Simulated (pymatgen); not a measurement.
# Diffraction lines of LaNi₂As₂

LaNi₂As₂ (space group I4/mmm, No. 139), with a = 4.111 Å and c = 10.036 Å (computed by DFT). What is shown is a simulation from the crystal structure: neutrons of 1.225 Å, from 0° to 65°, kinematic theory, the atoms at rest. Lines under 1 % of the strongest are left out.

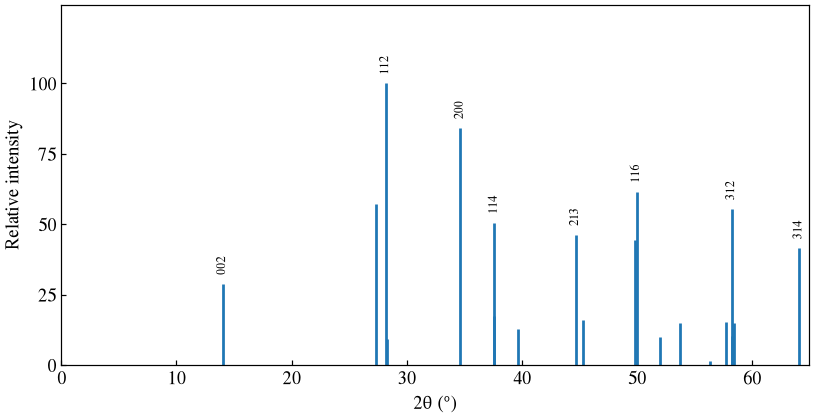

The highest line, (112), stands at 2θ = 28.19° (d = 2.515 Å). The next strongest, (200) at 34.68°, reaches 84 % of it. Towards low angles the pattern ends with (002) at 14.02°, from planes 5.018 Å apart. For every line h + k + l is even: the cell is body-centred, and the other reflections cancel. The lines (002), (004) and (008) are orders of reflection by the same planes, stacked along the long c axis.

Cost of the run (pymatgen, neutron powder pattern, LaNi2As2): 1.3 s of wall time on 1 thread of Arm Neoverse V2, shared host.
